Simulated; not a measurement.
Single-point calculation of LiHf4O8 (charge +1)

LiHf4O8 (defect cell, 13 atoms in the cell, total charge +1), computed with DFT LDA, scalar-relativistic, plane waves, PAW, PAW set soft_1, no spin polarisation.

The structure derives from a Materials Project entry. Figures and captions count atoms from 1; the log counts them from 0 in places.

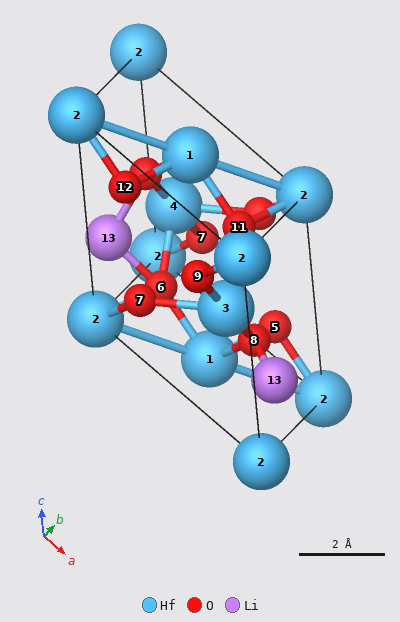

**Figure 1.** The structure (ball-and-stick view of the cell of the calculation, seen slightly off an axis; atoms are numbered from 1 in the order of the input).

### Results in brief

```csv
quantity,value
outcome,converged
electrons treated,154
free energy,−66587.5021 eV
Fermi energy,13.615 eV
gap on the k-point mesh,3.50 eV
pressure,14.24 GPa
largest force (length of the vector),6.015 eV/Å
hardware,"4 threads of Arm Neoverse N1, 98 GiB of memory available, shared host"
wall time,23 s (CPU time 86 s)
peak memory,0.66 GiB
```

### Notes

The program warns: the PAW datasets were made with another functional. Spin–orbit coupling is left out, which matters for Hf.

### The input
```yaml
crystal:
  lattice:
    - [0.0, 4.7895697551, 3.1860628362]
    - [0.0, -4.7895697551, 3.1860628362]
    - [4.7895697551, 0.0, -3.1860628362]
  atoms:
    - { symbol: Hf, position: [0.5, 0.5, 0.0] }
    - { symbol: Hf, position: [0.0, 0.0, 0.0] }
    - { symbol: Hf, position: [0.75, 0.25, 0.5] }
    - { symbol: Hf, position: [0.25, 0.75, 0.5] }
    - { symbol: O, position: [0.75, 0.9451105673, 0.1951105673] }
    - { symbol: O, position: [0.25, 0.4451105673, 0.1951105673] }
    - { symbol: O, position: [0.3048894327, 0.0, 0.3048894327] }
    - { symbol: O, position: [0.8048894327, 0.5, 0.3048894327] }
    - { symbol: O, position: [0.6951105673, 0.0, 0.6951105673] }
    - { symbol: O, position: [0.1951105673, 0.5, 0.6951105673] }
    - { symbol: O, position: [0.75, 0.5548894327, 0.8048894327] }
    - { symbol: O, position: [0.25, 0.0548894327, 0.8048894327] }
    - { symbol: Li, position: [0.0, -0.6951105673, 0.3048894327] }
total_charge: 1
basis:
  ecutwfc: 420
kpoints:
  mp_grid: { grid: [4, 4, 4] }
hamiltonian:
  xc: lda
  pseudopotentials: { kind: paw, paw: { folder: soft_1 } }
scf:
  occupations: { method: gaussian, width: 0.05 }
output:
  forces: true
  stress: true
  eigenvalues: true
  write_density: true
  write_potential: true
  elf: true
  volumetric_format: npy
```

Run as:
```bash
dft run input.yaml --threads 4 --pin off --max-ram 8192MiB --backend cpu --events-out ev --progress --plain --runs-dir out
```

### The program's output
```
Warning: [file] the record states the generating functional pbe (its physics header spells it `PBE`), which answers neither for hamiltonian.xc's functional nor for the lda family's — results may be inconsistent (PPs are generated against a specific XC)
Warning: [file] the record states the generating functional pbe (its physics header spells it `PBE`), which answers neither for hamiltonian.xc's functional nor for the lda family's — results may be inconsistent (PPs are generated against a specific XC)
Warning: [file] the record states the generating functional pbe (its physics header spells it `PBE`), which answers neither for hamiltonian.xc's functional nor for the lda family's — results may be inconsistent (PPs are generated against a specific XC)
Engine: dft, aarch64-unknown-linux-gnu
Pseudopotentials: kind: paw
Pseudopotential: Hf, paw, valence charge 26, recommended cutoff 420 eV (normal), [file]
Pseudopotential: O, paw, valence charge 6, recommended cutoff 420 eV (normal), [file]
Pseudopotential: Li, paw, valence charge 3, recommended cutoff 420 eV (normal), [file]
Functional definition: SPW92
  exchange = slater_x
  correlation = pw_c
Crystal: 13 atoms, lattice volume = 146.176 Å³
Basis set: ecut = 420 eV, 2863 PW (Γ)
Bands: 93, of which v1, the nominal top of the filled ones, is band 77 counted from 1 (76 counted from 0)
Symmetry: 4 space group operations
Space group: Imm2 (ITA 44), of the structure as read, at distance tolerance 5.3e-5 Å
k-points: 18 of 64 (time reversal used)
Non-local potential: Hf, projectors of the file, l = 0: 3, l = 1: 2, l = 2: 2, l = 3: 3
Non-local potential: O, projectors of the file, l = 0: 2, l = 1: 2, l = 2: 1
Non-local potential: Li, projectors of the file, l = 0: 3, l = 1: 2, l = 2: 1
PAW form: soft (Blöchl's): semilocal exchange-correlation on the pseudo side does not see the compensation charge
PAW frozen core: Hf, regenerated for the run's functional, and the local potential with it (the file was generated under x = pbe(κ = 0.804, μ = 0.2195149727645171), c = pbe(β = 0.06672455060314922))
PAW frozen core: O, regenerated for the run's functional, and the local potential with it (the file was generated under x = pbe(κ = 0.804, μ = 0.2195149727645171), c = pbe(β = 0.06672455060314922))
PAW one-centre angular grid: Hf, 590 points (default); XC on 64 Gauss nodes
PAW one-centre angular grid: O, 110 points (default); XC on 64 Gauss nodes
PAW one-centre angular grid: Li, 110 points (default); XC on 64 Gauss nodes
Initial density: superposition of atomic densities (chi_scale 0.1, normalization cell, long waves kept (reshape's long-wave potential 0.01 eV rms))
Initial wavefunctions: pseudopotential atomic-orbital guess
Functional: x = slater, c = lda
SCF iter   1: F=—  HF=-66598.655912 eV  |F-HF|=—  |Δ(HF+E_count)|=         —  Δρ=1.38e-1  dr2=3.00e1  ethr=3.10e-3  ⟨swp⟩=5.9  Hψ=5718  notcnv=0  defer=8
preconditioner: auto → Resta (q_TF=auto, 2.752 Å⁻¹)  ε∞=4.4  [insulator: Δε(μ)=1.387 eV  Ē_g=19.869 eV  σ=0.050 eV  W_gap=1.00  n_scr=54 (ndim 8)  ℏωp=36.9 eV  f_vac=0.000  D(μ)=0.00/eV (n_scr^D=0)  ε∞_Penn≈4.4]
SCF iter   2: F=—  HF=-66590.531757 eV  |F-HF|=—  |Δ(HF+E_count)|=    8.12e0  Δρ=5.73e-2  dr2=6.62e0  ethr=3.10e-3  ⟨swp⟩=3.0  Hψ=3512  notcnv=0  defer=188
SCF iter   3: F=—  HF=-66588.008526 eV  |F-HF|=—  |Δ(HF+E_count)|=    2.52e0  Δρ=2.01e-2  dr2=9.26e-1  ethr=3.10e-3  ⟨swp⟩=3.0  Hψ=2937  notcnv=0  defer=188
SCF iter   4: F=—  HF=-66587.485951 eV  |F-HF|=—  |Δ(HF+E_count)|=   5.23e-1  Δρ=1.09e-2  dr2=1.65e-1  ethr=6.01e-4  ⟨swp⟩=3.1  Hψ=3480  notcnv=0  defer=190
SCF iter   5: F=—  HF=-66587.509024 eV  |F-HF|=—  |Δ(HF+E_count)|=   2.31e-2  Δρ=4.04e-3  dr2=2.13e-2  ethr=1.07e-4  ⟨swp⟩=2.6  Hψ=2996  notcnv=0  defer=190
SCF iter   6: F=—  HF=-66587.501428 eV  |F-HF|=—  |Δ(HF+E_count)|=   7.60e-3  Δρ=9.94e-4  dr2=1.46e-3  ethr=1.38e-5  ⟨swp⟩=2.0  Hψ=2554  notcnv=0  defer=190
SCF iter   7: F=—  HF=-66587.502179 eV  |F-HF|=—  |Δ(HF+E_count)|=   7.51e-4  Δρ=3.14e-4  dr2=1.75e-4  ethr=9.46e-7  ⟨swp⟩=2.0  Hψ=2870  notcnv=0  defer=190
SCF iter   8: F=—  HF=-66587.502206 eV  |F-HF|=—  |Δ(HF+E_count)|=   2.73e-5  Δρ=2.09e-4  dr2=5.32e-5  ethr=1.14e-7  ⟨swp⟩=2.9  Hψ=3040  notcnv=0  defer=190
SCF iter   9: F=—  HF=-66587.502148 eV  |F-HF|=—  |Δ(HF+E_count)|=   5.81e-5  Δρ=5.77e-5  dr2=5.44e-6  ethr=3.45e-8  ⟨swp⟩=3.0  Hψ=3313  notcnv=0  defer=190
SCF iter  10: F=—  HF=-66587.502148 eV  |F-HF|=—  |Δ(HF+E_count)|=   8.00e-8  Δρ=1.40e-5  dr2=2.42e-7  ethr=3.53e-9  ⟨swp⟩=2.2  Hψ=2609  notcnv=0  defer=190
SCF iter  11: F=-66587.502148 eV  HF=-66587.502148 eV  |F-HF|=5.72e-9  |Δ(HF+E_count)|=   2.10e-8  Δρ=4.11e-6  dr2=1.93e-8  ethr=6.49e-11  ⟨swp⟩=19.4  Hψ=16154  notcnv=0
SCF 1 converged in 11 iterations: F = -66587.502148 eV  dr2 = 1.93e-8
  greatest PAW one-centre occupation: 1.002 electrons in one spin orbital (limit 2), on the Li atom at site 12 (counted from 0), in its partial waves of l = 0
```

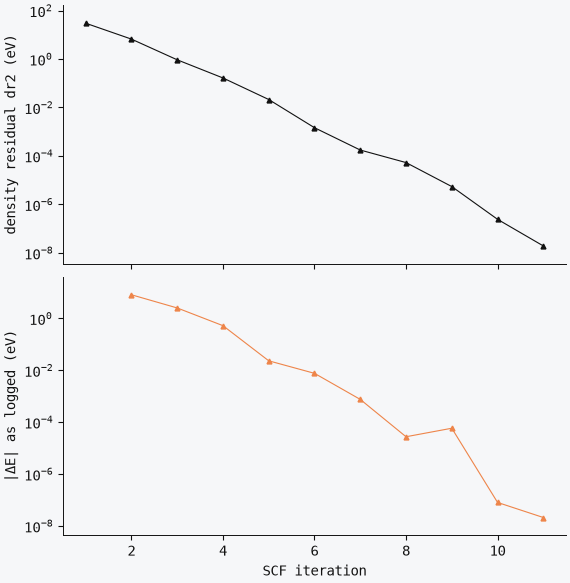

**Figure 2.** Convergence of the self-consistent field: density residual dr2 and size of the energy change against the SCF iteration. The residual falls at every step.

```
SCF converged after 11 iterations
Free energy (F): -66587.502148 eV
Harris-Foulkes:  -66587.502148 eV  (|F-HF|=5.72e-9)
Internal energy: -66587.502148 eV  (E = F + TS)
E sigma→0 (E₀):  -66587.502148 eV
Fermi energy:    13.614645 eV
--- Per-component energies (eV) ---
  E_band       = -396.431575
  E_kinetic    = 2981.286386
  E_local      = -30690.453827  (includes V_loc(G=0)·N_el)
  E_nonlocal   = 730.998380
  E_hartree    = 14496.950070
  E_xc         = -1622.557807
  E_vxc        = -1746.550517  (∫ρ·V_xc dr)
  E_paw        = -31069.114087  (= ΣΔE_a)
  E_vpaw       = -665.625384  (= ΣTr[D̂ρ^β])
  E_aug_tail   = 0.006541  (compensation charges beyond the density's cutoff)
  E_ewald      = -21425.221529
  E_core_change = 10.603724  (= ΣΔE_core)
  E_smearing   = -0.000000  (= −TS)
  E_closure    = 0.000000  (closes the sum)
  E_deformation_potential = 22.137147  (in the stress; not in F)
  Σ components = -66587.502148   (vs F -66587.502148, Δ=0.00e0)
--- Forces (eV/Å), atoms counted from 1 ---
  atom   1  Hf    -0.59748910     0.59748910     0.00000000
  atom   2  Hf    -4.25344306     4.25344306     0.00000000
  atom   3  Hf     2.67292964    -2.67292964    -4.44280854
  atom   4  Hf     2.67292964    -2.67292964     4.44280854
  atom   5  O      0.24072526    -0.24072526     0.66408621
  atom   6  O      0.24072526    -0.24072526    -0.66408621
  atom   7  O      0.08006676    -0.07236374     0.00000000
  atom   8  O     -0.02967403     0.87926550     0.00000000
  atom   9  O      0.07236374    -0.08006676     0.00000000
  atom  10  O     -0.87926550     0.02967403     0.00000000
  atom  11  O      0.10096110    -0.10096110    -0.01568596
  atom  12  O      0.10096110    -0.10096110     0.01568596
  atom  13  Li    -0.42172684     0.42172684     0.00000000
  max |Σ_I F_I| component: 6.40e-5 eV/Å
--- Stress (GPa, compression-positive) ---
       12.992514      -9.764931       0.000000
       -9.764931      12.992514       0.000000
       -0.000000       0.000000      16.736559
  P = ⅓ Tr σ = 14.2405 GPa (142.405 kbar)
--- Band table (eV; the first three rows and the last of 18) ---
  k-point 0: bands = ["-48.3839", "-48.3566", "-48.3306", "-48.3075", "-32.8084", "-17.7254", "-17.5437", "-17.4435", "-17.3429", "-17.3065", "-17.2004", "-17.0899", "-17.0555", "-17.0543", "-16.9954", "-16.9711", "-16.8431", "-5.7406", "-5.0795", "-4.8726", "-4.6674", "-3.9730", "-3.8928", "-3.6099", "-3.5631", "1.7122", "1.7171", "1.7279", "1.7418", "1.7575", "1.7619", "1.7644", "1.7684", "1.7788", "1.7870", "1.7928", "1.7973", "1.8016", "1.8026", "1.8046", "1.8070", "1.8120", "1.8167", "1.8194", "1.8213", "1.8278", "1.8473", "1.8485", "1.8548", "1.8793", "1.9041", "1.9545", "1.9547", "6.0982", "6.4496", "7.0195", "7.4028", "7.6064", "7.6339", "7.8051", "7.8055", "8.1898", "8.4625", "8.5593", "9.5212", "9.7598", "9.9715", "10.0319", "10.1650", "10.5230", "10.5828", "11.0376", "11.1044", "11.3166", "11.4153", "11.4859", "11.8663", "15.3630", "15.7986", "16.5832", "16.6492", "16.8792", "16.9765", "17.4766", "17.4773", "17.7649", "18.1296", "18.2117", "18.4478", "19.6954", "20.3293", "20.7194", "21.1530"]
  k-point 1: bands = ["-48.3835", "-48.3566", "-48.3310", "-48.3076", "-32.8084", "-17.7377", "-17.5757", "-17.4187", "-17.3035", "-17.2758", "-17.2105", "-17.0940", "-17.0762", "-17.0514", "-17.0206", "-16.9631", "-16.8470", "-5.5208", "-5.0342", "-5.0095", "-4.8463", "-3.8886", "-3.8006", "-3.7141", "-3.6336", "1.7184", "1.7218", "1.7327", "1.7406", "1.7584", "1.7641", "1.7677", "1.7679", "1.7748", "1.7859", "1.7861", "1.7979", "1.8000", "1.8014", "1.8049", "1.8078", "1.8124", "1.8136", "1.8172", "1.8207", "1.8288", "1.8425", "1.8485", "1.8671", "1.8834", "1.9073", "1.9139", "1.9235", "6.5704", "6.8726", "7.1133", "7.2078", "7.4224", "7.6294", "8.0523", "8.1375", "8.2004", "8.6361", "8.8146", "9.4117", "9.5900", "9.8423", "9.8899", "10.1342", "10.3498", "10.4389", "10.4664", "10.8128", "10.8201", "11.1660", "11.1766", "11.6400", "15.5415", "16.1563", "16.2405", "16.2955", "16.9742", "17.3464", "17.7993", "17.9660", "18.0755", "18.2628", "18.5061", "19.0798", "19.2704", "20.7864", "21.1123", "21.2724"]
  k-point 2: bands = ["-48.3831", "-48.3566", "-48.3314", "-48.3076", "-32.8084", "-17.7492", "-17.6019", "-17.3882", "-17.2513", "-17.2369", "-17.2246", "-17.1459", "-17.0998", "-17.0484", "-17.0245", "-16.9546", "-16.8513", "-5.1609", "-5.1335", "-5.0207", "-4.9791", "-4.1265", "-3.9599", "-3.5701", "-3.5431", "1.7229", "1.7274", "1.7364", "1.7421", "1.7636", "1.7642", "1.7715", "1.7732", "1.7766", "1.7826", "1.7917", "1.7953", "1.7994", "1.8015", "1.8044", "1.8093", "1.8095", "1.8147", "1.8171", "1.8172", "1.8248", "1.8296", "1.8485", "1.8502", "1.8618", "1.8714", "1.9281", "1.9299", "6.9564", "6.9591", "7.3389", "7.4833", "7.6410", "7.8749", "8.0358", "8.2301", "8.5017", "8.7629", "9.0405", "9.0953", "9.4110", "9.4732", "9.6598", "9.7368", "10.0943", "10.1006", "10.2579", "10.4636", "10.6743", "10.9628", "11.0520", "11.3328", "15.4967", "15.9213", "16.2170", "16.4907", "17.3047", "18.0998", "18.1293", "18.1922", "18.2149", "18.3245", "18.4964", "18.8230", "20.3682", "20.6180", "21.2821", "21.3645"]
  k-point 17: bands = ["-48.3830", "-48.3566", "-48.3314", "-48.3076", "-32.8084", "-17.7266", "-17.5456", "-17.4631", "-17.3680", "-17.3010", "-17.1974", "-17.0834", "-17.0507", "-17.0454", "-16.9813", "-16.9623", "-16.8511", "-5.3875", "-5.2749", "-4.8577", "-4.6194", "-4.0605", "-3.9334", "-3.6846", "-3.6228", "1.7106", "1.7220", "1.7257", "1.7387", "1.7553", "1.7592", "1.7642", "1.7705", "1.7771", "1.7946", "1.7948", "1.8024", "1.8025", "1.8040", "1.8052", "1.8083", "1.8143", "1.8144", "1.8202", "1.8242", "1.8275", "1.8446", "1.8481", "1.8507", "1.8748", "1.9020", "1.9238", "1.9285", "6.1468", "6.3918", "7.5239", "7.6347", "7.7228", "8.0246", "8.3353", "8.3560", "8.5929", "8.6643", "8.9482", "9.2335", "9.4171", "9.5586", "9.6965", "9.7459", "10.0282", "10.0551", "10.5564", "10.6679", "10.7890", "10.8926", "11.0686", "11.0868", "15.5306", "16.0574", "16.7223", "17.2762", "17.3762", "17.5684", "17.6914", "17.8881", "17.9953", "18.0380", "18.3324", "18.4804", "20.1560", "20.7506", "21.3316", "21.5441"]
```

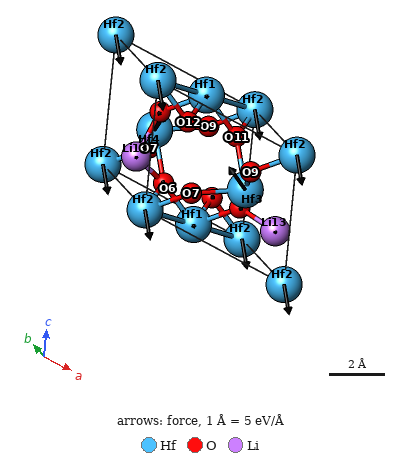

**Figure 3.** Forces on the atoms as black arrows (ball-and-stick view of the cell of the calculation, seen slightly off an axis; atoms are numbered from 1 in the order of the input); the smallest are left out. The largest act on Hf2 (6.02 eV/Å); Hf3, Hf4 (5.83 eV/Å). The geometry is not a stationary point of this energy.

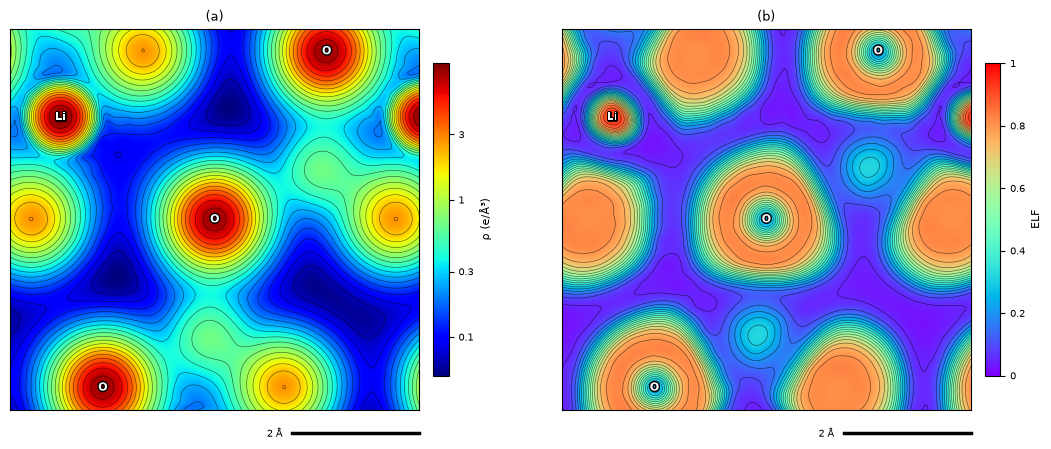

**Figure 4.** (a) valence charge density (pseudo); (b) electron localisation function on the (001) plane of the calculation cell. Atoms in the plane: O and Li. Away from the nuclei the density in this plane falls to 0.05 e/Å³ at its lowest. The strong features right at Li lie inside the PAW spheres (semicore, d or f shells) and say nothing about bonding. In a PAW calculation such maps are meaningful between the atoms, not at the nuclei.

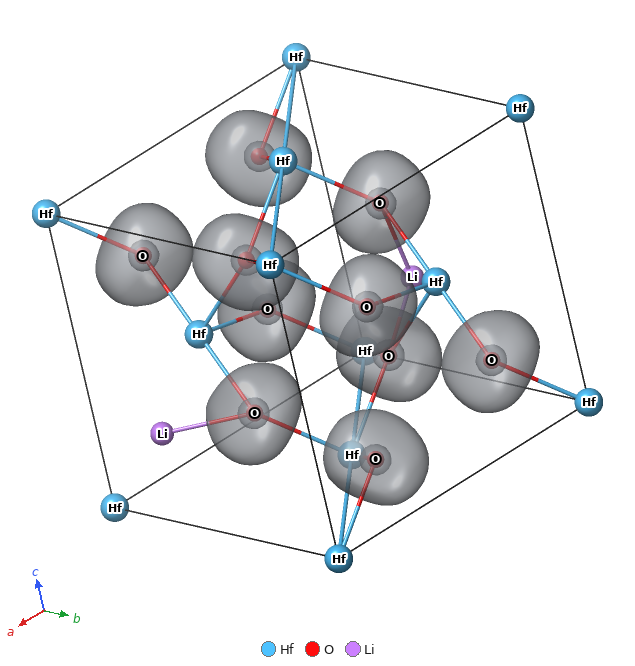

**Figure 5.** Isosurface of the ELF at 0.6 (grey), seen at an oblique angle. Only the valence region is drawn (cores and ρ < 0.01 e/Å³ removed). Sticks mark near contacts. The outline is the calculation cell. Profiles from the grid: Li–O (1.76 Å): the ELF is about 0.65 at the midpoint. Hf–O (2.07 Å): the ELF peaks at about 0.80 in the valence shell of O, 0.6 Å from its nucleus, and drops to about 0.20 between the two atoms.
